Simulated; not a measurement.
# SiH3+ (singlet): from Hartree-Fock to the top rungs at distance Si1–H3 = 2.395 Å, aug-cc-pVDZ, part 2 of 2

Gaussian basis; aug-cc-pVDZ, core rule «outside noble gas», up to 5 orbitals frozen.

## (10) CASSCF and MRCISD+Q, 2 electrons in 2 orbitals

Input file in.yaml:

```yaml
crystal:
  periodic: [false, false, false]
  atoms:
    - {symbol: Si, position_ang: [0.015202, -0.025752, 0.000059]}
    - {symbol: H, position_ang: [1.487145, -0.011525, -0.000037]}
    - {symbol: H, position_ang: [-1.202290, 2.036701, -0.004667]}
    - {symbol: H, position_ang: [-0.708448, -1.307603, 0.003060]}
basis:
  gaussian: {orbitals: aug-cc-pVDZ}
total_charge: 1
correlation: {method: fic_mrcisd_q, electrons: outside_noble_gas, active_space: {window: {electrons: 2, orbitals: 2}}}
```

Command:

```console
$ dft run in.yaml --threads 2 --pin off --events-out ev --progress --plain --max-ram 24576MiB --backend cuda --devices 0, --max-vram 18GiB
```

The program printed:

```text
Functional definition: HF
  name "HF"
  cite "Fock, Z. Phys. 61, 126 (1930) doi:10.1007/BF01340294"
  parent pbe
  exchange = exact_x
  correlation = 0
529 factors; integrals over basis functions are off by at most 7.5e-4 eV
mean field evaluation 1: about -7897.1720 eV, gradient 8.0e0 eV
mean field evaluation 2: about -7897.1714 eV, gradient 8.0e0 eV
mean field evaluation 4: about -7897.6277 eV, gradient 3.2e-1 eV
mean field evaluation 8: about -7897.6285 eV, gradient 2.0e-5 eV
mean field -7897.62852534 eV, -290.2324951014 hartree, gradient 4.6e-7 eV, S^2 0.000000; 0 other end points of the search recorded, 0 dependent functions left out; unrestricted orbitals would lower it
reference -7897.62852534 eV, -290.2324951014 hartree; 8, 8 occupied and 46, 46 virtual orbitals, 529 factors
state -7898.83950999 eV, -290.2769979664 hartree
contracted CI cycle   1: correlation 0.00000000 eV, 0.0000000000 hartree, residual 1.13e1 eV
contracted CI cycle   2: correlation -2.31468917 eV, -0.0850632581 hartree, residual 1.84e0 eV
contracted CI cycle   3: correlation -2.38646670 eV, -0.0877010336 hartree, residual 4.91e-1 eV
contracted CI cycle   4: correlation -2.39227938 eV, -0.0879146457 hartree, residual 1.67e-1 eV
contracted CI cycle   5: correlation -2.39286397 eV, -0.0879361291 hartree, residual 5.26e-2 eV
contracted CI cycle   6: correlation -2.39292050 eV, -0.0879382063 hartree, residual 1.72e-2 eV
contracted CI cycle   7: correlation -2.39292651 eV, -0.0879384272 hartree, residual 5.22e-3 eV
contracted CI cycle   8: correlation -2.39292706 eV, -0.0879384475 hartree, residual 1.71e-3 eV
contracted CI cycle   9: correlation -2.39292712 eV, -0.0879384495 hartree, residual 4.66e-4 eV
state -7898.83950999 eV, -290.2769979664 hartree; corrected -7901.37081922 eV, -290.3700218648 hartree
Total energy: -7901.37081922 eV, -290.3700218648 hartree
```

Wall time 5.5 s (1 × H100 (card shared with other runs) with 2 threads of AMD EPYC 7R13, shared host); peak host memory 0.78 GiB.

From the report: 4 determinants; active occupations 1.81, 0.19.

## (11) CASSCF and NEVPT2, 2 electrons in 2 orbitals

in.yaml, as its differences from that of step 10:

```diff
@@ -10,2 +10,2 @@
 total_charge: 1
-correlation: {method: fic_mrcisd_q, electrons: outside_noble_gas, active_space: {window: {electrons: 2, orbitals: 2}}}
+correlation: {method: sc_nevpt2, electrons: outside_noble_gas, active_space: {window: {electrons: 2, orbitals: 2}}}
```

Command:

```console
$ dft run in.yaml --threads 1 --pin off --events-out ev --progress --plain --max-ram 4096MiB --backend cpu
```

The program printed:

```text
Functional definition: HF
  name "HF"
  cite "Fock, Z. Phys. 61, 126 (1930) doi:10.1007/BF01340294"
  parent pbe
  exchange = exact_x
  correlation = 0
529 factors; integrals over basis functions are off by at most 7.5e-4 eV
mean field evaluation 1: about -7897.1720 eV, gradient 8.0e0 eV
mean field evaluation 2: about -7897.1714 eV, gradient 8.0e0 eV
mean field evaluation 4: about -7897.6278 eV, gradient 3.2e-1 eV
mean field evaluation 8: about -7897.6285 eV, gradient 2.0e-5 eV
mean field -7897.62852534 eV, -290.2324951014 hartree, gradient 4.6e-7 eV, S^2 0.000000; 0 other end points of the search recorded, 0 dependent functions left out; unrestricted orbitals would lower it
reference -7897.62852534 eV, -290.2324951014 hartree; 8, 8 occupied and 46, 46 virtual orbitals, 529 factors
state -7898.83950999 eV, -290.2769979664 hartree
state -7898.83950999 eV, -290.2769979664 hartree; corrected -7900.68349865 eV, -290.3447632998 hartree
Total energy: -7900.68349865 eV, -290.3447632998 hartree
```

It took 0.78 s on 1 thread of AMD EPYC 7R13, shared host.

From the report: 4 determinants; active occupations 1.81, 0.19.

## (12) CASSCF and MRCISD+Q, 6 electrons in 7 orbitals

in.yaml, as its differences from that of step 11:

```diff
@@ -10,2 +10,2 @@
 total_charge: 1
-correlation: {method: sc_nevpt2, electrons: outside_noble_gas, active_space: {window: {electrons: 2, orbitals: 2}}}
+correlation: {method: fic_mrcisd_q, electrons: outside_noble_gas, active_space: {window: {electrons: 6, orbitals: 7}, shells: [{species: H, l: s, shell: 1}, {species: Si, l: s, shell: 3}, {species: Si, l: p, shell: 3}]}}
```

The command is unchanged.

The program printed:

```text
Functional definition: HF
  name "HF"
  cite "Fock, Z. Phys. 61, 126 (1930) doi:10.1007/BF01340294"
  parent pbe
  exchange = exact_x
  correlation = 0
916 factors; integrals over basis functions are off by at most 2.4e-7 eV
mean field evaluation 1: about -7897.1720 eV, gradient 8.0e0 eV
mean field evaluation 2: about -7897.1714 eV, gradient 8.0e0 eV
mean field evaluation 4: about -7897.6279 eV, gradient 3.2e-1 eV
mean field evaluation 8: about -7897.6285 eV, gradient 1.9e-5 eV
mean field -7897.62853316 eV, -290.2324953886 hartree, gradient 4.5e-7 eV, S^2 0.000000; 0 other end points of the search recorded, 0 dependent functions left out; unrestricted orbitals would lower it
reference -7897.62853316 eV, -290.2324953886 hartree; 8, 8 occupied and 46, 46 virtual orbitals, 916 factors
state -7899.80855553 eV, -290.3126097332 hartree
contracted CI cycle   1: correlation 0.00000000 eV, 0.0000000000 hartree, residual 9.02e0 eV
contracted CI cycle   2: correlation -1.41611571 eV, -0.0520412925 hartree, residual 2.03e0 eV
contracted CI cycle   3: correlation -1.48786651 eV, -0.0546780856 hartree, residual 4.99e-1 eV
contracted CI cycle   4: correlation -1.49182569 eV, -0.0548235828 hartree, residual 1.18e-1 eV
contracted CI cycle   5: correlation -1.49204866 eV, -0.0548317771 hartree, residual 3.07e-2 eV
contracted CI cycle   6: correlation -1.49206429 eV, -0.0548323513 hartree, residual 8.29e-3 eV
contracted CI cycle   7: correlation -1.49206548 eV, -0.0548323952 hartree, residual 2.38e-3 eV
contracted CI cycle   8: correlation -1.49206558 eV, -0.0548323988 hartree, residual 6.40e-4 eV
state -7899.80855553 eV, -290.3126097332 hartree; corrected -7901.35128250 eV, -290.3693039035 hartree
Total energy: -7901.35128250 eV, -290.3693039035 hartree
Checks for a lower state left out: starts, orbital_swaps
```

Wall time 1.9 s (1 thread of AMD EPYC 7R13, shared host).

From the report: 321 determinants; active occupations 1.98, 1.97, 1.80, 0.19, 0.02, 0.02, 0.01.

## (13) CASSCF and NEVPT4(SD), 6 electrons in 7 orbitals

Input file in.yaml:

```yaml
crystal:
  periodic: [false, false, false]
  atoms:
    - {symbol: Si, position_ang: [0.015202, -0.025752, 0.000059]}
    - {symbol: H, position_ang: [1.487145, -0.011525, -0.000037]}
    - {symbol: H, position_ang: [-1.202290, 2.036701, -0.004667]}
    - {symbol: H, position_ang: [-0.708448, -1.307603, 0.003060]}
basis:
  gaussian: {orbitals: aug-cc-pVDZ}
total_charge: 1
correlation: {method: fic_nevpt4_sd, electrons: outside_noble_gas, active_space: {window: {electrons: 6, orbitals: 7}, shells: [{species: H, l: s, shell: 1}, {species: Si, l: s, shell: 3}, {species: Si, l: p, shell: 3}]}}
```

Same command.

The program printed:

```text
Functional definition: HF
  name "HF"
  cite "Fock, Z. Phys. 61, 126 (1930) doi:10.1007/BF01340294"
  parent pbe
  exchange = exact_x
  correlation = 0
916 factors; integrals over basis functions are off by at most 2.4e-7 eV
mean field evaluation 1: about -7897.1720 eV, gradient 8.0e0 eV
mean field evaluation 2: about -7897.1714 eV, gradient 8.0e0 eV
mean field evaluation 4: about -7897.6279 eV, gradient 3.2e-1 eV
mean field evaluation 8: about -7897.6285 eV, gradient 1.9e-5 eV
mean field -7897.62853316 eV, -290.2324953886 hartree, gradient 4.5e-7 eV, S^2 0.000000; 0 other end points of the search recorded, 0 dependent functions left out; unrestricted orbitals would lower it
reference -7897.62853316 eV, -290.2324953886 hartree; 8, 8 occupied and 46, 46 virtual orbitals, 916 factors
state -7899.80855553 eV, -290.3126097332 hartree
state -7899.80855553 eV, -290.3126097332 hartree; corrected -7901.27184875 eV, -290.3663847671 hartree
Total energy: -7901.27184875 eV, -290.3663847671 hartree
Checks for a lower state left out: starts, orbital_swaps
```

Wall time 1.7 s (1 thread of AMD EPYC 7R13, shared host).

From the report: 321 determinants; active occupations 1.98, 1.97, 1.80, 0.19, 0.02, 0.02, 0.01.

## (14) CASSCF and NEVPT2, 6 electrons in 7 orbitals

Input file in.yaml:

```yaml
crystal:
  periodic: [false, false, false]
  atoms:
    - {symbol: Si, position_ang: [0.015202, -0.025752, 0.000059]}
    - {symbol: H, position_ang: [1.487145, -0.011525, -0.000037]}
    - {symbol: H, position_ang: [-1.202290, 2.036701, -0.004667]}
    - {symbol: H, position_ang: [-0.708448, -1.307603, 0.003060]}
basis:
  gaussian: {orbitals: aug-cc-pVDZ}
total_charge: 1
correlation: {method: sc_nevpt2, electrons: outside_noble_gas, active_space: {window: {electrons: 6, orbitals: 7}, shells: [{species: H, l: s, shell: 1}, {species: Si, l: s, shell: 3}, {species: Si, l: p, shell: 3}]}}
```

Launched as before.

The program printed:

```text
Functional definition: HF
  name "HF"
  cite "Fock, Z. Phys. 61, 126 (1930) doi:10.1007/BF01340294"
  parent pbe
  exchange = exact_x
  correlation = 0
916 factors; integrals over basis functions are off by at most 2.4e-7 eV
mean field evaluation 1: about -7897.1720 eV, gradient 8.0e0 eV
mean field evaluation 2: about -7897.1714 eV, gradient 8.0e0 eV
mean field evaluation 4: about -7897.6279 eV, gradient 3.2e-1 eV
mean field evaluation 8: about -7897.6285 eV, gradient 1.9e-5 eV
mean field -7897.62853316 eV, -290.2324953886 hartree, gradient 4.5e-7 eV, S^2 0.000000; 0 other end points of the search recorded, 0 dependent functions left out; unrestricted orbitals would lower it
reference -7897.62853316 eV, -290.2324953886 hartree; 8, 8 occupied and 46, 46 virtual orbitals, 916 factors
state -7899.80855553 eV, -290.3126097332 hartree
state -7899.80855553 eV, -290.3126097332 hartree; corrected -7900.85089745 eV, -290.3509150922 hartree
Total energy: -7900.85089745 eV, -290.3509150922 hartree
Checks for a lower state left out: starts, orbital_swaps
```

Wall time 1.3 s (1 thread of AMD EPYC 7R13, shared host).

From the report: 321 determinants; active occupations 1.98, 1.97, 1.80, 0.19, 0.02, 0.02, 0.01.

## (15) Full CI

in.yaml, as its differences from that of step 14:

```diff
@@ -10,2 +10,2 @@
 total_charge: 1
-correlation: {method: sc_nevpt2, electrons: outside_noble_gas, active_space: {window: {electrons: 6, orbitals: 7}, shells: [{species: H, l: s, shell: 1}, {species: Si, l: s, shell: 3}, {species: Si, l: p, shell: 3}]}}
+correlation: {method: fci, electrons: outside_noble_gas}
```

Command:

```console
$ dft run in.yaml --threads 2 --pin off --events-out ev --progress --plain --max-ram 24576MiB --backend cuda --devices 0, --max-vram 18GiB
```

The program printed:

```text
Functional definition: HF
  name "HF"
  cite "Fock, Z. Phys. 61, 126 (1930) doi:10.1007/BF01340294"
  parent pbe
  exchange = exact_x
  correlation = 0
916 factors; integrals over basis functions are off by at most 2.4e-7 eV
mean field evaluation 1: about -7897.1720 eV, gradient 8.0e0 eV
mean field evaluation 2: about -7897.1714 eV, gradient 8.0e0 eV
mean field evaluation 4: about -7897.6277 eV, gradient 3.2e-1 eV
mean field evaluation 8: about -7897.6285 eV, gradient 1.9e-5 eV
mean field -7897.62853316 eV, -290.2324953886 hartree, gradient 4.5e-7 eV, S^2 0.000000; 0 other end points of the search recorded, 0 dependent functions left out; unrestricted orbitals would lower it
mean field evaluation 16: about -7898.0910 eV, gradient 2.0e-2 eV
5 core orbitals not correlated: weight in the atoms' cores, before any rotation towards them, 1.000 or more for the frozen orbitals, at most 0.000 for the correlated occupied ones
reference -7897.62853316 eV, -290.2324953886 hartree; 3, 3 occupied and 46, 46 virtual orbitals, 916 factors
state -7901.35996973 eV, -290.3696231534 hartree
Total energy: -7901.35996973 eV, -290.3696231534 hartree
```

Wall time 17 s (1 × H100 (card shared with other runs) with 2 threads of AMD EPYC 7R13, shared host); peak host memory 0.85 GiB.

From the report: 85,404,472 determinants, symmetry A1.

## (16) How many determinants matter

Natural occupations of the FCI state about the gap (report; correlated orbitals 1 to 10): 1.955, 1.946, 1.805, 0.176, 0.025, 0.021, 0.019, 0.009, 0.009, 0.007. The count of effectively unpaired electrons, Σ n²(2 − n)², is 0.25; a single determinant of this spin has 0.

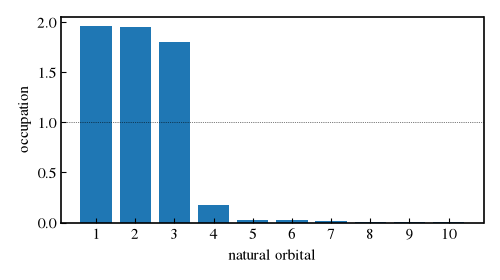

Natural occupations of the FCI state.

## (17) The ladder

The yardstick is full CI for this spin, exact in this basis with these frozen cores. Rows without a time come out of other runs: HF, MP2 and CCSD of CCSD(T), CCSDT of CCSDT(Q), CASSCF and MRCISD of the multireference runs.

Differences are taken before rounding.

| method | energy from the lowest RHF (meV) | from FCI (meV) | time |
| --- | --- | --- | --- |
| RHF | 0.0 | +3731.4 |  |
| UHF | -462.5 | +3268.9 |  |
| RMP2 | -2634.2 | +1097.2 |  |
| UMP2 | -2429.8 | +1301.7 |  |
| CISD | -3393.1 | +338.4 | 0.94 s |
| RCCSD | -3602.2 | +129.3 |  |
| UCCSD | -3573.3 | +158.2 |  |
| RCCSD(T) | -3696.5 | +35.0 | 0.64 s |
| UCCSD(T) | -3673.7 | +57.8 | 1.9 s |
| BCCD(T) | -3698.0 | +33.4 | 0.69 s |
| RCCSDT | -3725.8 | +5.6 |  |
| UCCSDT | -3723.9 | +7.5 |  |
| RCCSDT(Q) | -3730.1 | +1.3 | 4 s |
| UCCSDT(Q) | -3729.6 | +1.8 | 21 s |
| RCCSDTQ | -3731.4 | 0.0 | 9.5 s (GPU) |
| CASSCF pair | -1211.0 | +2520.5 |  |
| NEVPT2 pair | -3055.0 | +676.5 | 0.78 s |
| MRCISD pair | -3603.9 | +127.5 |  |
| MRCISD+Q pair | -3742.3 | -10.8 | 5.5 s (GPU) |
| CASSCF valence | -2180.0 | +1551.4 |  |
| NEVPT2 valence | -3222.4 | +509.1 | 1.3 s |
| NEVPT4(SD) valence | -3643.3 | +88.1 | 1.7 s |
| MRCISD valence | -3672.1 | +59.3 |  |
| MRCISD+Q valence | -3722.8 | +8.7 | 1.9 s |
| FCI | -3731.4 | 0 | 17 s (GPU) |

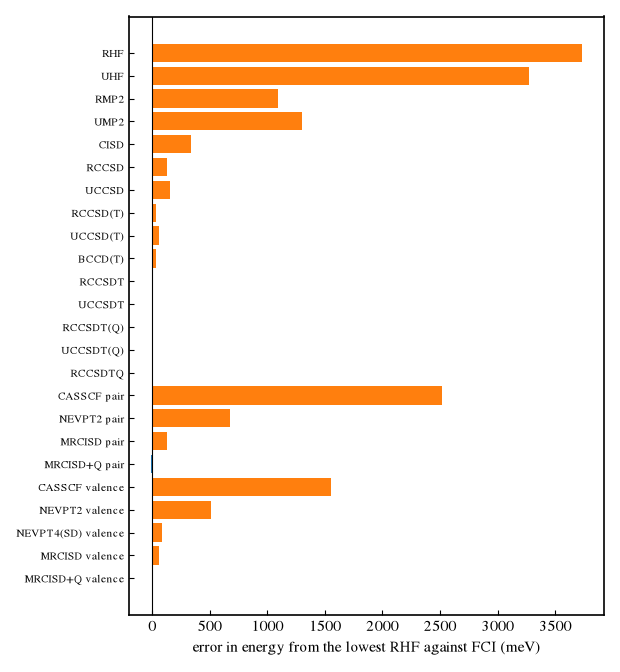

How far each level lands from FCI.

Some runs used a GPU and others CPU threads alone; cost is compared among the CPU runs only.

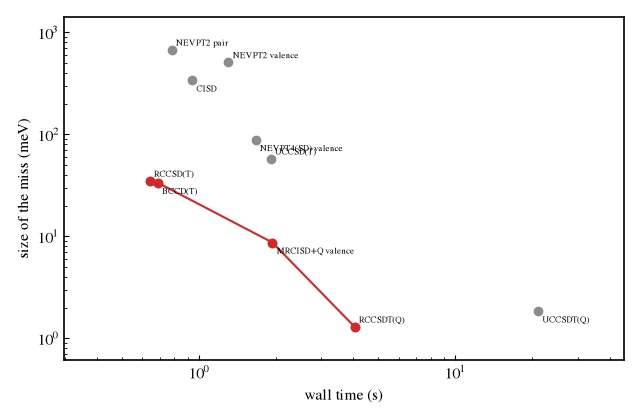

Miss against cost. Red marks the levels that no quicker level drawn beats. Times are from a shared host.

## (18) What came out

The summary covers parts 1 to 2.

```
                         quantity                                                                                              value
         FCI below the RHF energy                                                                                         -3.7314 eV
                    RMP2 from FCI                                                                                        +1097.2 meV
                    UMP2 from FCI                                                                                        +1301.7 meV
                   RCCSD from FCI                                                                                         +129.3 meV
                RCCSD(T) from FCI                                                                                          +35.0 meV
                UCCSD(T) from FCI                                                                                          +57.8 meV
               RCCSDT(Q) from FCI                                                                                           +1.3 meV
               UCCSDT(Q) from FCI                                                                                           +1.8 meV
             NEVPT2 pair from FCI                                                                                         +676.5 meV
           MRCISD+Q pair from FCI                                                                                          -10.8 meV
          NEVPT2 valence from FCI                                                                                         +509.1 meV
levels within 1 kcal/mol (43 meV)  RCCSD(T), BCCD(T), RCCSDT, UCCSDT, RCCSDT(Q), UCCSDT(Q), RCCSDTQ, MRCISD+Q pair, MRCISD+Q valence
                    T1 diagnostic                                                                                              0.018
   effectively unpaired electrons                                                                                               0.25
```

**Reading.** RCCSD(T) misses by +35.0 meV, 0.9 % of the correlation energy. CCSD(T) misses by +35.0 meV on the restricted determinant and by +57.8 meV on the unrestricted one; the two need not hold the same state or core. MRCISD+Q pair falls below full CI: the +Q correction isn't variational, and the cores differ from full CI's. The occupations show some static correlation. Of the multireference levels listed MRCISD+Q valence comes nearest in total energy (+8.7 meV), which doesn't show that its space is the better one. These misses are within one basis, not against nature.

For cost: RCCSDT(Q) gets within 1.3 meV in 4 s; the quickest level in the cost chart, RCCSD(T), takes 0.64 s and misses by 35.0 meV.
